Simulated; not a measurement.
# Magnetic state of GdSi2Au2 from several starts

Does GdSi2Au2 prefer parallel or opposed moments?

Method: PBEsol with U = 6 eV on Gd f; plane-wave spin-polarised DFT, collinear, default PAW files, self-consistent single point.

## (1) Set-up

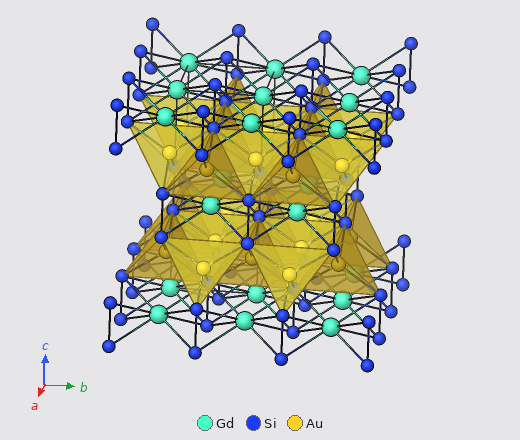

The starting structure, seen slightly off an axis (gadolinium teal, silicon blue, gold yellow). 2×2×1 cells are drawn. This picture shows the conventional cell, with its axes. Some periodic images of atoms are drawn too.

Coordinates:

```cif
data_structure
_symmetry_space_group_name_H-M 'P 1'
_symmetry_Int_Tables_number 1
_cell_length_a 5.9018
_cell_length_b 5.9018
_cell_length_c 5.9018
_cell_angle_alpha 137.865
_cell_angle_beta 137.865
_cell_angle_gamma 61.109
_cell_volume 91.50
loop_
_atom_site_label
_atom_site_type_symbol
_atom_site_fract_x
_atom_site_fract_y
_atom_site_fract_z
_atom_site_occupancy
Gd1 Gd 0.00000 0.00000 0.00000 1
Si2 Si 0.39000 0.39000 0.00000 1
Si3 Si 0.61000 0.61000 0.00000 1
Au4 Au 0.75000 0.25000 0.50000 1
Au5 Au 0.25000 0.75000 0.50000 1
```

## (2) Order 1, typed as ferro +

A self-consistent run from these starting moments shows which magnetic state they lead to.

All moments start parallel, the simplest order.

input.yaml reads:

```yaml
crystal:
  lattice:
    - [-2.1215, 2.1215, 5.08235]
    - [2.1215, -2.1215, 5.08235]
    - [2.1215, 2.1215, -5.08235]
  atoms:
    - { symbol: Gd, position: [0.0, 0.0, 0.0], spin: 7.0 }
    - { symbol: Si, position: [0.39, 0.39, 0.0] }
    - { symbol: Si, position: [0.61, 0.61, 0.0] }
    - { symbol: Au, position: [0.75, 0.25, 0.5] }
    - { symbol: Au, position: [0.25, 0.75, 0.5] }
magnetization:
  spin_polarized: true
kpoints:
  mp_grid: { grid: [14, 14, 14] }
hamiltonian:
  xc: pbesol
  hubbard:
    sites: [{ species: Gd, l: f, u_eff: 6.0 }]
    projectors: ortho-atomic
scf:
  occupations: { method: fermi_dirac, width: 0.1 }
  lower_state_search: "off"
checkpoint:
  write: ground.run
  compress: false
  write_wavefunctions: false
  write_every: 100000
```

Launch:

```bash
> dft run input.yaml --threads 4 --pin off --max-ram 8192MiB --backend cpu --events-out ev --progress --plain --runs-dir out
```

Numbers of over 12 decimals in the logs are rounded to 6 here.

The log of the run:

```text
Engine: dft, aarch64-unknown-linux-gnu
Pseudopotentials: kind: paw
Pseudopotential: Gd, paw, valence charge 18, recommended cutoff 420 eV (normal), Gd.paw
Pseudopotential: Si, paw, valence charge 4, recommended cutoff 420 eV (normal), Si.paw
Pseudopotential: Au, paw, valence charge 19, recommended cutoff 420 eV (normal), Au.paw
Functional definition: PBEsol
  exchange = pbesol_x
  correlation = pbesol_c
Crystal: 5 atoms, lattice volume = 91.498 Å³
Basis set: ecut = 420 eV, 1761 PW (Γ)
Bands: 43, of which v1, the nominal top of the filled ones, is band 32 counted from 1 (31 counted from 0)
Symmetry: 16 space group operations
Space group: I4/mmm (ITA 139), of the structure as read, at distance tolerance 4.5e-5 Å
Magnetic group: BNS 139.531 (UNI 1191), of the structure as read, at distance tolerance 4.5e-5 Å
k-points: 244 of 2744
Non-local potential: Gd, projectors of the file, l = 0: 3, l = 1: 2, l = 2: 2, l = 3: 3
Non-local potential: Si, projectors of the file, l = 0: 2, l = 1: 2, l = 2: 2
Non-local potential: Au, projectors of the file, l = 0: 3, l = 1: 2, l = 2: 2, l = 3: 1
PAW form: soft (Blöchl's): semilocal exchange-correlation on the pseudo side does not see the compensation charge
PAW frozen core: Gd, regenerated for the run's functional, and the local potential with it (the file was generated under x = pbe(κ = 0.804, μ = 0.219515), c = pbe(β = 0.066725))
PAW frozen core: Si, regenerated for the run's functional, and the local potential with it (the file was generated under x = pbe(κ = 0.804, μ = 0.219515), c = pbe(β = 0.066725))
PAW frozen core: Au, regenerated for the run's functional, and the local potential with it (the file was generated under x = pbe(κ = 0.804, μ = 0.219515), c = pbe(β = 0.066725))
PAW one-centre angular grid: Gd, 590 points (default); XC on 64 Gauss nodes
PAW one-centre angular grid: Si, 110 points (default); XC on 64 Gauss nodes
PAW one-centre angular grid: Au, 590 points (default); XC on 64 Gauss nodes
Initial density: superposition of atomic densities (chi_scale 0.1, normalization cell, long waves kept (reshape's long-wave potential 0.00 eV rms))
Starting moments: Σ|m| = 7 μB on 1 of 5 sites
Initial wavefunctions: pseudopotential atomic-orbital guess
Functional: x = pbesol(κ = 0.804, μ = 0.123457), c = pbesol(β = 0.046)
SCF iter   1: F=—  HF=-36532.613582 eV  |F-HF|=—  |Δ(HF+E_count)|=         —  Δρ=5.45e-1 (↑2.62e-1 ↓5.45e-1)  dr2=1.02e3  dr2_m=2.50e1  M=1.659 μB ∫|m|=1.811 μB  β_m=0.30  ethr=3.10e-3  ⟨swp⟩=6.1  Hψ=81526  notcnv=0
preconditioner: auto → Kerker (q_TF=auto, 2.571 Å⁻¹)  [metal: Δε(μ)=0.003 eV  Ē_g=8.759 eV  σ=0.100 eV  W_gap=0.01  n_scr=32 (ndim 8)  ℏωp=25.5 eV  f_vac=0.000  D(μ)=6.84/eV (n_scr^D=76)]
spin=Collinear: Kerker preconditioning applied to the charge; magnetization (m = ρ↑ − ρ↓) channel mixes plain (no charge-response kernel on spin).
SCF iter   2: F=—  HF=-36577.753635 eV  |F-HF|=—  |Δ(HF+E_count)|=    4.51e1  Δρ=5.19e-1 (↑5.19e-1 ↓3.05e-1)  dr2=6.41e2  dr2_m=1.12e1  M=0.930 μB ∫|m|=0.968 μB  β_m=0.30  ethr=3.10e-3  ⟨swp⟩=11.5  Hψ=98120  notcnv=0  defer=926
SCF iter   3: F=—  HF=-36484.530620 eV  |F-HF|=—  |Δ(HF+E_count)|=    9.32e1  Δρ=2.71e-1 (↑1.85e-1 ↓2.71e-1)  dr2=7.33e0  dr2_m=4.31e1  M=7.087 μB ∫|m|=7.236 μB  β_m=1.00  ethr=3.10e-3  ⟨swp⟩=6.1  Hψ=68908  notcnv=1  defer=632
SCF iter   4: F=—  HF=-36475.414555 eV  |F-HF|=—  |Δ(HF+E_count)|=    9.12e0  Δρ=2.70e-2 (↑1.95e-2 ↓2.70e-2)  dr2=2.45e0  dr2_m=2.53e-1  M=6.886 μB ∫|m|=7.140 μB  β_m=1.00  ethr=3.10e-3  ⟨swp⟩=5.3  Hψ=59972  notcnv=0  defer=920
SCF iter   5: F=—  HF=-36482.238487 eV  |F-HF|=—  |Δ(HF+E_count)|=    6.82e0  Δρ=4.20e-2 (↑1.84e-2 ↓4.20e-2)  dr2=3.74e0  dr2_m=1.30e-1  M=6.437 μB ∫|m|=6.619 μB  β_m=0.30  ethr=3.10e-3  ⟨swp⟩=3.9  Hψ=43256  notcnv=0  defer=697
Mixer restart at iter 5: flushing history
spin-set hold released at iteration 5 (site moments contracting): the magnetisation degrees of freedom join the quasi-Newton model from the next iteration; the mixer history was flushed
SCF iter   6: F=—  HF=-36485.151911 eV  |F-HF|=—  |Δ(HF+E_count)|=    2.91e0  Δρ=2.85e-2 (↑5.28e-3 ↓2.85e-2)  dr2=8.02e-1  dr2_m=1.83e-1  M=7.062 μB ∫|m|=7.247 μB  β_m=0.53  ethr=3.10e-3  ⟨swp⟩=4.5  Hψ=47155  notcnv=0  defer=470
SCF iter   7: F=—  HF=-36487.515059 eV  |F-HF|=—  |Δ(HF+E_count)|=    2.36e0  Δρ=1.21e-2 (↑6.80e-3 ↓1.21e-2)  dr2=8.91e-2  dr2_m=6.87e-2  M=7.079 μB ∫|m|=7.261 μB  β_m=0.76  ethr=1.25e-3  ⟨swp⟩=4.0  Hψ=45542  notcnv=0  defer=411
SCF iter   8: F=—  HF=-36488.190080 eV  |F-HF|=—  |Δ(HF+E_count)|=   6.75e-1  Δρ=1.04e-2 (↑4.04e-3 ↓1.04e-2)  dr2=4.81e-2  dr2_m=4.25e-2  M=7.102 μB ∫|m|=7.275 μB  β_m=0.71  ethr=1.39e-4  ⟨swp⟩=4.1  Hψ=45893  notcnv=0  defer=370
SCF iter   9: F=—  HF=-36488.221236 eV  |F-HF|=—  |Δ(HF+E_count)|=   3.12e-2  Δρ=4.91e-3 (↑1.26e-3 ↓4.91e-3)  dr2=1.77e-2  dr2_m=7.32e-3  M=7.098 μB ∫|m|=7.271 μB  β_m=0.85  ethr=7.52e-5  ⟨swp⟩=2.3  Hψ=37767  notcnv=0  defer=323
SCF iter  10: F=—  HF=-36488.223637 eV  |F-HF|=—  |Δ(HF+E_count)|=   2.40e-3  Δρ=1.88e-3 (↑3.20e-4 ↓1.88e-3)  dr2=4.94e-3  dr2_m=6.31e-4  M=7.098 μB ∫|m|=7.270 μB  β_m=0.92  ethr=2.77e-5  ⟨swp⟩=2.0  Hψ=32075  notcnv=0  defer=318
SCF iter  11: F=—  HF=-36488.222538 eV  |F-HF|=—  |Δ(HF+E_count)|=   1.10e-3  Δρ=7.16e-4 (↑9.20e-5 ↓7.16e-4)  dr2=7.16e-4  dr2_m=9.84e-5  M=7.097 μB ∫|m|=7.268 μB  β_m=0.89  ethr=7.72e-6  ⟨swp⟩=2.1  Hψ=32886  notcnv=0  defer=314
SCF iter  12: F=—  HF=-36488.222279 eV  |F-HF|=—  |Δ(HF+E_count)|=   2.60e-4  Δρ=2.28e-4 (↑3.76e-5 ↓2.28e-4)  dr2=6.61e-5  dr2_m=1.17e-5  M=7.096 μB ∫|m|=7.267 μB  β_m=0.94  ethr=1.12e-6  ⟨swp⟩=2.0  Hψ=31709  notcnv=0  defer=312
SCF iter  13: F=—  HF=-36488.222263 eV  |F-HF|=—  |Δ(HF+E_count)|=   1.53e-5  Δρ=8.11e-5 (↑1.29e-5 ↓8.11e-5)  dr2=7.76e-6  dr2_m=1.26e-6  M=7.096 μB ∫|m|=7.267 μB  β_m=0.86  ethr=1.03e-7  ⟨swp⟩=2.0  Hψ=32521  notcnv=0  defer=314
SCF iter  14: F=—  HF=-36488.222261 eV  |F-HF|=—  |Δ(HF+E_count)|=   2.53e-6  Δρ=6.19e-6 (↑6.01e-6 ↓6.19e-6)  dr2=2.09e-7  dr2_m=2.01e-9  M=7.096 μB ∫|m|=7.267 μB  β_m=0.93  ethr=1.21e-8  ⟨swp⟩=2.1  Hψ=32587  notcnv=0  defer=313
SCF iter  15: F=-36488.222261 eV  HF=-36488.222261 eV  |F-HF|=2.81e-9  |Δ(HF+E_count)|=   7.43e-8  Δρ=1.15e-6 (↑1.15e-6 ↓1.01e-6)  dr2=6.57e-9  dr2_m=1.46e-10  M=7.096 μB ∫|m|=7.266 μB  ethr=1.56e-10  ⟨swp⟩=9.6  Hψ=89818  notcnv=0
SCF 1 converged in 15 iterations: F = -36488.222261 eV  dr2 = 6.57e-9
  greatest PAW one-centre occupation: 1.001 electrons in one spin orbital (limit 2), on the Au atom at site 4 (counted from 0), in its partial waves of l = 0
SCF converged after 15 iterations
Magnetization: 7.0960 μB (35.5480 up, 28.4520 down)
Absolute magnetization: 7.2669 μB (∫|ρ↑−ρ↓|, with the PAW one-centre terms)
Spin contamination: 0.0458 ħ² per cell (⟨S²⟩ above its minimum at these occupations)
Per-site moments (μB) at R_I (Å): [(7.088846, 1.320755), (-0.015827, 0.922447), (-0.015827, 0.922447), (-0.011324, 1.053762), (-0.011324, 1.053762)]
Free energy (F): -36488.222261 eV
Harris-Foulkes:  -36488.222261 eV  (|F-HF|=2.81e-9)
Internal energy: -36488.181575 eV  (E = F + TS)
E sigma→0 (E₀):  -36488.201918 eV
Entropy (-TS):   -0.040686 eV (-8.137 meV/atom)
Fermi energy:    15.930625 eV
--- Per-component energies (eV) ---
  E_band       = -563.858648
  E_kinetic    = 1697.918668
  E_local      = -6876.629831  (includes V_loc(G=0)·N_el)
  E_nonlocal   = 488.087807
  E_hartree    = 2940.722930
  E_xc         = -799.504639
  E_vxc        = -902.396193  (∫ρ·V_xc dr)
  E_hubbard    = 0.102942  (on-site DFT+U / exact-exchange correction)
  E_vhub       = -20.856318  (the Hubbard potential's part of the band-sum identity)
  E_paw        = -26471.392679  (= ΣΔE_a)
  E_vpaw       = -831.428663  (= ΣTr[D̂ρ^β])
  E_aug_tail   = 0.002678  (compensation charges beyond the density's cutoff)
  E_ewald      = -7468.832703
  E_core_change = 1.343250  (= ΣΔE_core)
  E_smearing   = -0.040686  (= −TS)
  E_closure    = 0.000000  (closes the sum)
  Σ components = -36488.222261   (vs F -36488.222261, Δ=0.00e0)
Occupation matrices written to <dir>
```

Run time: 55 s. Hardware: 4 threads of Arm Neoverse V2, shared host; peak memory 1.7 GiB; 3.2 min of CPU time.

Site moment by atom:

| atom | site moment (μB) |
| --- | --- |
| Gd1 | 7.09 |
| Si2 | -0.02 |
| Si3 | -0.02 |
| Au4 | -0.01 |
| Au5 | -0.01 |

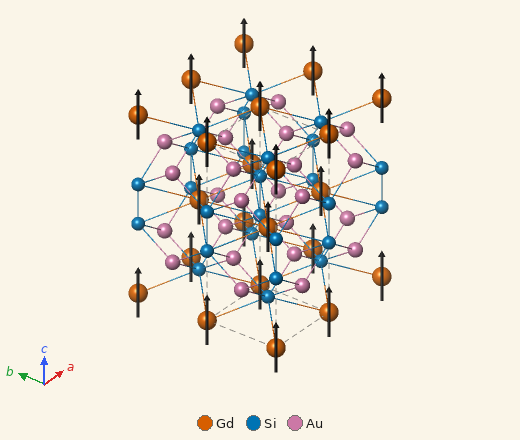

Site moment as arrows, the longest 7.09 μB. Up and down stand for the sign. Arrows give size and sign along the axis of quantisation, drawn up and down the page. 2×2×1 conventional cells are drawn. Some periodic images of atoms are drawn too.

The run ends ferromagnetic, with moments up to 7.09 μB.

## (3) Run 2 (antiferro q=(0,0,1/2) +−)

Wavevectors q are in fractions of the reciprocal vectors of the first cell as typed.

Now an order with opposed moments, at the same cutoff and smearing.

The cell is doubled to 10 atoms to hold this order.

input.yaml, the sections that differ from step 2:

```yaml
crystal:
  lattice:
    - [-2.1215, 2.1215, 5.08235]
    - [2.1215, -2.1215, 5.08235]
    - [4.243, 4.243, -10.1647]
  atoms:
    - { symbol: Gd, position: [0.0, 0.0, 0.0], spin: 7.0 }
    - { symbol: Gd, position: [0.0, 0.0, 0.5], spin: -7.0 }
    - { symbol: Si, position: [0.39, 0.39, 0.0] }
    - { symbol: Si, position: [0.39, 0.39, 0.5] }
    - { symbol: Si, position: [0.61, 0.61, 0.0] }
    - { symbol: Si, position: [0.61, 0.61, 0.5] }
    - { symbol: Au, position: [0.75, 0.25, 0.25] }
    - { symbol: Au, position: [0.75, 0.25, 0.75] }
    - { symbol: Au, position: [0.25, 0.75, 0.25] }
    - { symbol: Au, position: [0.25, 0.75, 0.75] }
kpoints:
  mp_grid: { grid: [14, 14, 7] }
# magnetization, hamiltonian, scf, checkpoint: as in step 2
```

The log of the run:

```text
[...]
Crystal: 10 atoms, lattice volume = 182.996 Å³
Basis set: ecut = 420 eV, 3547 PW (Γ)
Bands: 86, of which v1, the nominal top of the filled ones, is band 64 counted from 1 (63 counted from 0)
Symmetry: 8 space group operations
[...]
k-points: 228 of 1372
[...]
Starting moments: Σ|m| = 14 μB on 2 of 10 sites
Starting magnetic order: antiferromagnet; a translation exchanges its spin sublattices: spin-degenerate at every k-point
[...]
SCF iter   1: F=—  HF=-73065.380811 eV  |F-HF|=—  |Δ(HF+E_count)|=         —  Δρ=4.27e-1 (↑4.27e-1 ↓4.27e-1)  dr2=2.04e3  dr2_m=4.98e1  M=0.000 μB ∫|m|=3.637 μB  β_m=0.30  ethr=3.10e-3  ⟨swp⟩=5.7  Hψ=75668  notcnv=0  defer=213
[...]
SCF iter  15: F=-72976.450859 eV  HF=-72976.450859 eV  |F-HF|=3.84e-9  |Δ(HF+E_count)|=   1.68e-7  Δρ=1.11e-6 (↑1.11e-6 ↓1.11e-6)  dr2=1.25e-8  dr2_m=3.66e-10  M=0.000 μB ∫|m|=14.520 μB  ethr=7.81e-11  ⟨swp⟩=13.9  Hψ=97167  notcnv=0
SCF 1 converged in 15 iterations: F = -72976.450859 eV  dr2 = 1.25e-8
[...]
SCF converged after 15 iterations
Magnetization: 0.0000 μB (64.0000 up, 64.0000 down)
Absolute magnetization: 14.5233 μB (∫|ρ↑−ρ↓|, with the PAW one-centre terms)
[...]
Per-site moments (μB) at R_I (Å): [(7.102500, 1.320755), (-7.102500, 1.320755), (0.000769409, 0.922447), (-0.000769409, 0.922447), (0.000769409, 0.922447), (-0.000769409, 0.922447), (-2.93580277870161e-17, 1.053762), (-2.826203872894895e-16, 1.053762), (6.279915734600322e-17, 1.053762), (-3.8565488747548435e-16, 1.053762)]
Free energy (F): -72976.450859 eV
[...]
Internal energy: -72976.368561 eV  (E = F + TS)
E sigma→0 (E₀):  -72976.409710 eV
Entropy (-TS):   -0.082297 eV (-8.230 meV/atom)
Fermi energy:    15.931435 eV
[...]
Occupation matrices written to <dir>
```

The job ended after 2.1 min (4 threads; peak memory 4.8 GiB).

Site moment by atom:

| atom | site moment (μB) |
| --- | --- |
| Gd1 | 7.10 |
| Gd2 | -7.10 |
| Si3 | 0.00 |
| Si4 | 0.00 |
| Si5 | 0.00 |
| Si6 | 0.00 |
| Au7 | 0.00 |
| Au8 | 0.00 |
| Au9 | 0.00 |
| Au10 | 0.00 |

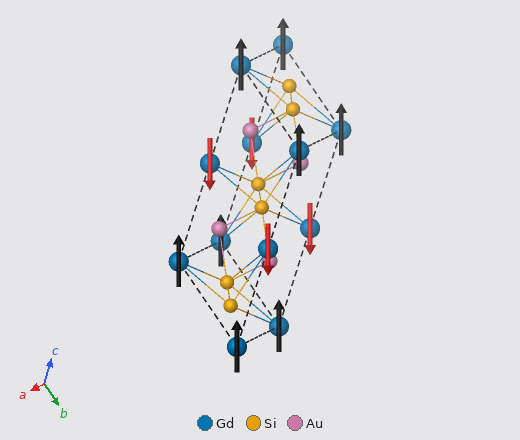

Site moment as arrows, the longest 7.10 μB. Up and down stand for the sign. Arrows give size and sign along the axis of quantisation, drawn up and down the page. The two directions have two colours. Bonds to atoms that aren't drawn are left out. Some periodic images of atoms are drawn too.

The run ends antiferromagnetic, with moments up to 7.10 μB, 0.634 meV an atom below the first run in free energy.

## (4) Order 3, typed as antiferro q=(0,1/2,0) +−

A self-consistent run from these starting moments shows which magnetic state they lead to.

The cell is doubled to 10 atoms to hold this order.

This run holds the same structure in another cell (b 5.902 → 11.804 Å, c 11.804 → 5.902 Å).

input.yaml, the sections that differ from step 3:

```yaml
crystal:
  lattice:
    - [-2.1215, 2.1215, 5.08235]
    - [4.243, -4.243, 10.1647]
    - [2.1215, 2.1215, -5.08235]
  atoms:
    - { symbol: Gd, position: [0.0, 0.0, 0.0], spin: 7.0 }
    - { symbol: Gd, position: [0.0, 0.5, 0.0], spin: -7.0 }
    - { symbol: Si, position: [0.39, 0.195, 0.0] }
    - { symbol: Si, position: [0.39, 0.695, 0.0] }
    - { symbol: Si, position: [0.61, 0.305, 0.0] }
    - { symbol: Si, position: [0.61, 0.805, 0.0] }
    - { symbol: Au, position: [0.75, 0.125, 0.5] }
    - { symbol: Au, position: [0.75, 0.625, 0.5] }
    - { symbol: Au, position: [0.25, 0.375, 0.5] }
    - { symbol: Au, position: [0.25, 0.875, 0.5] }
kpoints:
  mp_grid: { grid: [14, 7, 14] }
# magnetization, hamiltonian, scf, checkpoint: as in step 3
```

The log of the run:

```text
[...]
Crystal: 10 atoms, lattice volume = 182.996 Å³
Basis set: ecut = 420 eV, 3549 PW (Γ)
Bands: 86, of which v1, the nominal top of the filled ones, is band 64 counted from 1 (63 counted from 0)
Symmetry: 4 space group operations
[...]
k-points: 372 of 1372
[...]
Starting moments: Σ|m| = 14 μB on 2 of 10 sites
[...]
Free energy (F): -72976.457131 eV
[...]
Internal energy: -72976.375301 eV  (E = F + TS)
E sigma→0 (E₀):  -72976.416216 eV
Entropy (-TS):   -0.081830 eV (-8.183 meV/atom)
Fermi energy:    15.930755 eV
[...]
Occupation matrices written to <dir>
[key lines of the parts left out:]
SCF converged after 17 iterations
Magnetization: 0.0000 μB (64.0000 up, 64.0000 down)
```

Wall time 3.9 min (4 threads); peak memory 6.6 GiB; 16 min of CPU time.

Site moment by atom:

| atom | site moment (μB) |
| --- | --- |
| Gd1 | 7.11 |
| Gd2 | -7.11 |
| Si3 | 0.00 |
| Si4 | 0.00 |
| Si5 | 0.00 |
| Si6 | 0.00 |
| Au7 | 0.00 |
| Au8 | 0.00 |
| Au9 | 0.00 |
| Au10 | 0.00 |

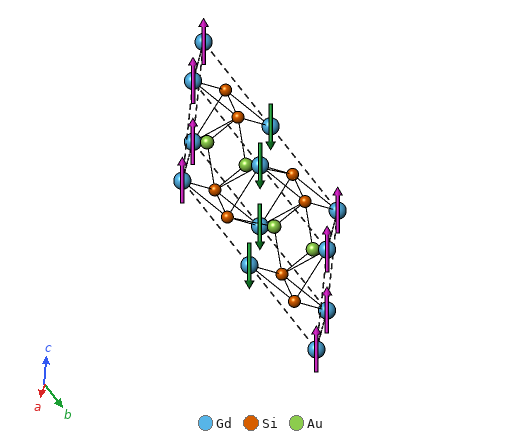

Site moment as arrows, the longest 7.11 μB. Up and down stand for the sign. Arrows give size and sign along the axis of quantisation, drawn up and down the page. The two directions have two colours. Bonds to atoms that aren't drawn are left out. Some periodic images of atoms are drawn too.

The run ends antiferromagnetic, with moments up to 7.11 μB, 1.26 meV an atom below the first run in free energy.

## (5) Order 4, typed as antiferro q=(1/2,1/2,1/2) +−

This order needs a doubled cell of 10 atoms.

This run holds the same structure in another cell (a 5.902 → 11.804 Å, b 11.804 → 10.165 Å, c 5.902 → 4.243 Å, α 137.9 → 90.0°, β 137.9 → 68.9°, γ 61.1 → 30.6°).

input.yaml, the sections that differ from step 4:

```yaml
crystal:
  lattice:
    - [-4.243, 4.243, 10.1647]
    - [0.0, 0.0, 10.1647]
    - [0.0, 4.243, 0.0]
  atoms:
    - { symbol: Gd, position: [0.0, 0.0, 0.0], spin: 7.0 }
    - { symbol: Gd, position: [0.5, 0.0, 0.0], spin: -7.0 }
    - { symbol: Si, position: [0.0, 0.39, 0.0] }
    - { symbol: Si, position: [0.5, 0.39, 0.0] }
    - { symbol: Si, position: [0.0, 0.61, 0.0] }
    - { symbol: Si, position: [0.5, 0.61, 0.0] }
    - { symbol: Au, position: [0.0, 0.25, 0.5] }
    - { symbol: Au, position: [0.5, 0.25, 0.5] }
    - { symbol: Au, position: [0.5, 0.75, 0.5] }
    - { symbol: Au, position: [0.0, 0.75, 0.5] }
kpoints:
  mp_grid: { grid: [7, 14, 14] }
# magnetization, hamiltonian, scf, checkpoint: as in step 4
```

The log of the run:

```text
[...]
Free energy (F): -72976.448115 eV
[...]
Internal energy: -72976.366572 eV  (E = F + TS)
E sigma→0 (E₀):  -72976.407343 eV
Entropy (-TS):   -0.081544 eV (-8.154 meV/atom)
Fermi energy:    15.933210 eV
[...]
Occupation matrices written to <dir>
[key lines of the parts left out:]
SCF converged after 15 iterations
Magnetization: 0.0000 μB (64.0000 up, 64.0000 down)
```

Elapsed: 98 s, on 4 threads; peak memory 3.2 GiB; 6.4 min of CPU time.

The run ends antiferromagnetic, with moments up to 7.10 μB, 0.359 meV an atom below the first run in free energy.

## (6) The states side by side

Lowest of the starts tried; no proof of the ground state. Ranking, by row:

| typed order | final state | order kept | energy over the lowest (meV an atom) | energy (meV a magnetic atom) | largest moment (μB) | net moment (μB a cell) | atoms |
| --- | --- | --- | --- | --- | --- | --- | --- |
| antiferro q=(0,1/2,0) +- | antiferromagnetic | yes | 0 | 0 | 7.111 | 0 | 10 |
| antiferro q=(0,0,1/2) +- | antiferromagnetic | yes | 0.627 | 3.136 | 7.103 | 0 | 10 |
| antiferro q=(1/2,1/2,1/2) +- | antiferromagnetic | yes | 0.902 | 4.508 | 7.097 | 0 | 10 |
| ferro + | ferromagnetic | yes | 1.261 | 6.305 | 7.089 | 7.096 | 5 |

## (7) Results

| Property | Result |
| --- | --- |
| lowest state found | antiferromagnetic (typed antiferro q=(0,1/2,0) +−) |
| largest site moment in that state | 7.11 μB |
| net moment a cell in that state | 0 μB |
| next state | antiferromagnetic, 3.14 meV a magnetic atom higher |

**Reading.** Of the runs that finished, the antiferromagnetic state from the start «antiferro q=(0,1/2,0) +−» lies lowest, with moments up to 7.11 μB, 3.1 meV a magnetic atom below the next, another antiferromagnetic state. The moments on Gd change by no more than 1 % between the orders, so they keep their size.

Caveats: Only free energies at a smearing of 0.1 eV are compared; with states at the Fermi level the differences shift at zero width. Only the starts of this study were tried, which is no proof of the ground state: further patterns and wavevectors are not in the ranking. The cell is a database entry; whether it is the phase that this substance takes at low temperature was not checked, so the results belong to this structure alone. The program's own search for lower states was off in the run that this rests on. The 4f shell is half filled, so it carries no orbital moment to first order.

[Logs and program files are shortened in this print: banners, set-up blocks, solver, clock and traceback lines can be left out without a mark of their own.]

[Logs are printed without paths, hosts, clocks, repeated set-up lines and the standing remarks that a program may print on its own settings, such as how far it seeks lower states.]

[Hosts, paths, dates, database ids (printed as entryN), source tags and the programs' standing remarks are cut or masked in the printed files.]

[Where a cell is said to come from a database of computed structures, the database is the Materials Project.]
